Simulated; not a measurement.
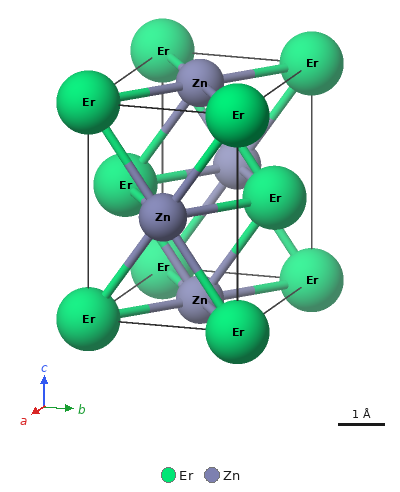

**Figure 1.** The structure (ball-and-stick view of the cell of the calculation, seen slightly off an axis). Near neighbours in the crystal (not all of them lie inside the picture): Er has 8 Zn at 3.04 Å; Zn has 8 Er at 3.04 Å.

Single-point calculation of ErZn

The run: single-point calculation of ErZn (4 atoms in the cell). Method and program: DFT, PBE, PAW with the program's default frozen-core files, scalar-relativistic, no spin polarisation.

The structure derives from a Materials Project entry. It belongs to a series of runs on one base structure; here: no spin polarisation, PAW files.

Input file:
```yaml
crystal:
  lattice:
    - [0.0, 3.50789832, 3.50789832]
    - [3.50789832, 0.0, 0.0]
    - [0.0, 3.50789832, -3.50789832]
  atoms:
    - { symbol: Er, position: [0.0, 0.0, 0.0] }
    - { symbol: Er, position: [0.5, 0.0, 0.5] }
    - { symbol: Zn, position: [0.5, 0.5, 0.0] }
    - { symbol: Zn, position: [0.0, 0.5, 0.5] }
kpoints:
  mp_grid: { grid: [6, 8, 6] }
scf:
  occupations: { method: fermi_dirac, width: 0.05 }
hamiltonian:
  xc: pbe
  pseudopotentials: { kind: paw }
output:
  forces: true
  stress: true
  eigenvalues: true
```

Launched with:
```bash
dft run input.yaml --threads 2 --pin off --max-ram 6144MiB --backend cpu --events-out ev --progress --plain --runs-dir out
```

Output:
```
band count auto-derived: 42 (N_el = 68.0; filled up to band 34; 41 by the electrons, moments and atoms)
Engine: dft, x86_64-unknown-linux-gnu
Pseudopotentials: kind: paw
Pseudopotential: Er, paw, valence charge 22, recommended cutoff 420 eV (normal), Er.paw
Pseudopotential: Zn, paw, valence charge 12, recommended cutoff 420 eV (normal), Zn.paw
Functional definition: PBE
  parameter kappa = 0.804
  parameter beta = 0.06672455060314922
  exchange = pbe_x(kappa = kappa, mu = beta*pi^2/3)
  correlation = pbe_c(beta = beta)
Crystal: 4 atoms, lattice volume = 86.332 Å³
Basis set: ecut = 420 eV, 1687 PW (Γ), exchange–correlation on 72×48×72 points (8 copies of the dense FFT grid, shifted against one another)
Bands: 42, of which v1, the nominal top of the filled ones, is band 34 counted from 1 (33 counted from 0)
Symmetry: 32 space group operations
Space group: Pm-3m (ITA 221), of the structure as read, at distance tolerance 4.4e-5 Å
k-points: 50 of 288
Non-local potential: Er, projectors of the file, l = 0: 3, l = 1: 2, l = 2: 2, l = 3: 3
Non-local potential: Zn, projectors of the file, l = 0: 2, l = 1: 2, l = 2: 3, l = 3: 1
PAW form: soft (Blöchl's): semilocal exchange-correlation on the pseudo side does not see the compensation charge
PAW one-centre angular grid: Er, 590 points (default); XC on 64 Gauss nodes
PAW one-centre angular grid: Zn, 590 points (default); XC on 64 Gauss nodes
Initial density: superposition of atomic densities (neutral atoms: chi_scale 0, normalization atom), corrected by the library's trained network
Initial wavefunctions: pseudopotential atomic-orbital guess
Functional: x = pbe(κ = 0.804, μ = 0.2195149727645171), c = pbe(β = 0.06672455060314922)
SCF iter   1: F=—  HF=-30811.264840 eV  |F-HF|=—  |Δ(HF+E_count)|=         —  Δρ=1.79e-2  dr2=2.37e-1  ethr=1.77e-3  ⟨swp⟩=6.1  Hψ=8312  notcnv=0
preconditioner: auto → Kerker (q_TF=auto, 2.622 Å⁻¹)  [metal: Δε(μ)=0.007 eV  Ē_g=8.495 eV  σ=0.050 eV  W_gap=0.03  n_scr=30 (ndim 8)  ℏωp=32.0 eV  f_vac=0.000  D(μ)=46.13/eV (n_scr^D=1418)]
SCF iter   2: F=—  HF=-30811.256678 eV  |F-HF|=—  |Δ(HF+E_count)|=   8.16e-3  Δρ=8.02e-3  dr2=4.50e-2  ethr=3.48e-4  ⟨swp⟩=1.9  Hψ=3204  notcnv=0
SCF iter   3: F=—  HF=-30811.257788 eV  |F-HF|=—  |Δ(HF+E_count)|=   1.11e-3  Δρ=3.34e-3  dr2=3.33e-3  ethr=6.62e-5  ⟨swp⟩=1.5  Hψ=2215  notcnv=0
SCF iter   4: F=—  HF=-30811.279803 eV  |F-HF|=—  |Δ(HF+E_count)|=   2.20e-2  Δρ=2.07e-2  dr2=9.91e-2  ethr=4.90e-6  ⟨swp⟩=2.0  Hψ=3813  notcnv=0
SCF iter   5: F=—  HF=-30811.257270 eV  |F-HF|=—  |Δ(HF+E_count)|=   2.25e-2  Δρ=2.06e-3  dr2=1.06e-3  ethr=4.90e-6  ⟨swp⟩=2.0  Hψ=3866  notcnv=0
SCF iter   6: F=—  HF=-30811.256972 eV  |F-HF|=—  |Δ(HF+E_count)|=   2.98e-4  Δρ=3.80e-4  dr2=5.51e-5  ethr=1.57e-6  ⟨swp⟩=2.0  Hψ=2595  notcnv=0
SCF iter   7: F=—  HF=-30811.256986 eV  |F-HF|=—  |Δ(HF+E_count)|=   1.37e-5  Δρ=3.12e-4  dr2=3.15e-5  ethr=8.10e-8  ⟨swp⟩=2.9  Hψ=3755  notcnv=0
SCF iter   8: F=—  HF=-30811.256960 eV  |F-HF|=—  |Δ(HF+E_count)|=   2.57e-5  Δρ=1.99e-4  dr2=1.21e-5  ethr=4.64e-8  ⟨swp⟩=1.1  Hψ=2228  notcnv=0
SCF iter   9: F=—  HF=-30811.256962 eV  |F-HF|=—  |Δ(HF+E_count)|=   2.13e-6  Δρ=1.48e-4  dr2=4.99e-6  ethr=1.77e-8  ⟨swp⟩=2.0  Hψ=3839  notcnv=0
SCF iter  10: F=—  HF=-30811.256960 eV  |F-HF|=—  |Δ(HF+E_count)|=   2.06e-6  Δρ=4.00e-5  dr2=3.88e-7  ethr=7.33e-9  ⟨swp⟩=2.0  Hψ=2397  notcnv=0
SCF iter  11: F=-30811.256960 eV  HF=-30811.256960 eV  |F-HF|=2.48e-8  |Δ(HF+E_count)|=   2.87e-9  Δρ=6.25e-6  dr2=2.76e-8  ethr=1.47e-10  ⟨swp⟩=7.6  Hψ=10336  notcnv=0
SCF 1 converged in 11 iterations: F = -30811.256960 eV  dr2 = 2.76e-8
  greatest PAW one-centre occupation: 0.996 electrons in one spin orbital (limit 2), on the Er atom at site 1 (counted from 0), in its partial waves of l = 0
```

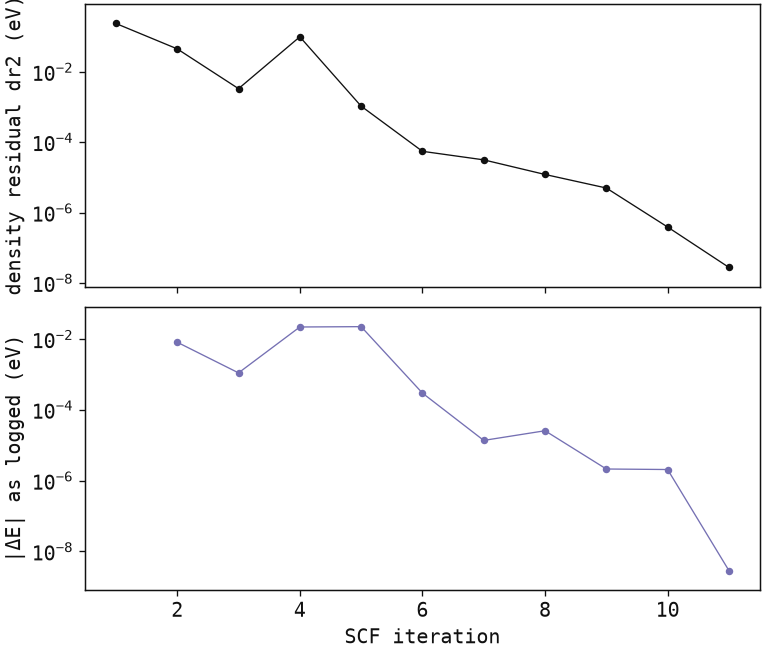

**Figure 2.** Convergence of the self-consistent field: density residual dr2 and size of the energy change against the SCF iteration. The residual comes down, with one marked jump up, by a factor of about 30, at step 4.

```
SCF converged after 11 iterations
Free energy (F): -30811.256960 eV
Harris-Foulkes:  -30811.256960 eV  (|F-HF|=2.48e-8)
Internal energy: -30810.865868 eV  (E = F + TS)
E sigma→0 (E₀):  -30811.061414 eV
Entropy (-TS):   -0.391093 eV (-97.773 meV/atom)
Fermi energy:    12.724711 eV
--- Per-component energies (eV) ---
  E_band       = 237.812962
  E_kinetic    = 1016.316007
  E_local      = -11824.063255  (includes V_loc(G=0)·N_el)
  E_nonlocal   = 2589.362869
  E_hartree    = 5044.065911
  E_xc         = -664.860878
  E_vxc        = -559.938157  (∫ρ·V_xc dr)
  E_paw        = -17919.329236  (= ΣΔE_a)
  E_vpaw       = -1072.002505  (= ΣTr[D̂ρ^β])
  E_aug_tail   = -0.000738  (compensation charges beyond the density's cutoff)
  E_ewald      = -9052.356548
  E_smearing   = -0.391093  (= −TS)
  E_closure    = -0.000000  (closes the sum)
  Σ components = -30811.256960   (vs F -30811.256960, Δ=0.00e0)
--- Forces (eV/Å), atoms counted from 1 ---
  atom   1  Er     0.00000000     0.00000000    -0.00000000
  atom   2  Er    -0.00000000    -0.00000000    -0.00000000
  atom   3  Zn    -0.00000000    -0.00000000    -0.00000000
  atom   4  Zn    -0.00000000    -0.00000000    -0.00000000
  max |Σ_I F_I| component: 1.70e-29 eV/Å
--- Stress (GPa, compression-positive) ---
        3.295289      -0.000000       0.000000
       -0.000000       3.326745       0.000000
        0.000000      -0.000000       3.326745
  P = ⅓ Tr σ = 3.3163 GPa (33.163 kbar)
--- Band table (eV; the first three rows and the last of 50) ---
  k-point 0: bands = ["-35.2497", "-35.2141", "-9.8402", "-9.8402", "-9.4862", "-9.4862", "-9.4857", "-9.4089", "5.4249", "5.5260", "5.5381", "5.5381", "5.6023", "5.6704", "5.6704", "5.7626", "5.7626", "5.7626", "5.8995", "8.8996", "12.2710", "12.2710", "12.5172", "12.5606", "12.5608", "12.5608", "12.5696", "12.5696", "12.5870", "12.5870", "12.5876", "12.6102", "12.6865", "12.6867", "13.2376", "13.2376", "13.5046", "13.5883", "13.5885", "16.9670", "16.9670", "18.1055"]
  k-point 1: bands = ["-35.2473", "-35.2165", "-9.8221", "-9.8173", "-9.5160", "-9.5107", "-9.4807", "-9.4142", "5.5475", "5.5503", "5.5624", "5.6087", "5.6424", "5.6768", "5.6856", "5.7566", "5.7655", "5.7693", "5.8751", "8.8224", "11.8773", "12.3116", "12.5256", "12.5443", "12.5477", "12.5582", "12.5693", "12.5721", "12.5821", "12.5884", "12.5933", "12.6093", "12.6788", "12.6818", "12.7491", "13.2388", "13.5411", "13.6051", "14.4474", "16.6907", "16.7901", "17.0698"]
  k-point 2: bands = ["-35.2407", "-35.2229", "-9.7687", "-9.7540", "-9.5926", "-9.5771", "-9.4670", "-9.4287", "5.5801", "5.5971", "5.6197", "5.6286", "5.6940", "5.7092", "5.7207", "5.7401", "5.7669", "5.8087", "6.3342", "8.2923", "11.6401", "12.4067", "12.4747", "12.5405", "12.5422", "12.5471", "12.5695", "12.5798", "12.5823", "12.5936", "12.6096", "12.6143", "12.6588", "12.6666", "12.7218", "13.2550", "13.4240", "13.4287", "15.0790", "15.4968", "16.2834", "16.5119"]
  k-point 49: bands = ["-35.2141", "-35.2141", "-9.8402", "-9.8402", "-9.8397", "-9.8397", "-9.4095", "-9.4095", "5.5259", "5.5259", "5.6023", "5.6023", "5.6704", "5.6704", "5.6705", "5.6705", "5.8995", "5.8995", "8.8996", "8.8996", "12.2711", "12.2711", "12.2714", "12.2714", "12.5172", "12.5172", "12.5693", "12.5693", "12.5695", "12.5695", "12.6859", "12.6859", "12.6869", "12.6869", "13.2374", "13.2374", "13.2378", "13.2378", "13.5043", "13.5043", "16.9668", "16.9668"]
```

Summary:

```json
{"quantity": "outcome", "value": "converged"}
{"quantity": "space group (tolerance 0.01 Å)", "value": "Pm-3m (221)"}
{"quantity": "electrons treated", "value": "68"}
{"quantity": "free energy", "value": "−30811.2570 eV"}
{"quantity": "Fermi energy", "value": "12.725 eV"}
{"quantity": "pressure", "value": "3.32 GPa"}
{"quantity": "largest force (length of the vector)", "value": "under 0.001 eV/Å"}
{"quantity": "hardware", "value": "2 threads of Intel Xeon (Sapphire Rapids), 32 GiB of memory available, shared host"}
{"quantity": "wall time", "value": "5 s (CPU time 9.5 s)"}
{"quantity": "peak memory", "value": "0.52 GiB"}
```

Notes:

The f shell of Er is treated without spin polarisation, U or localised f states, so volume, moduli and energies can differ much from those of the real material.
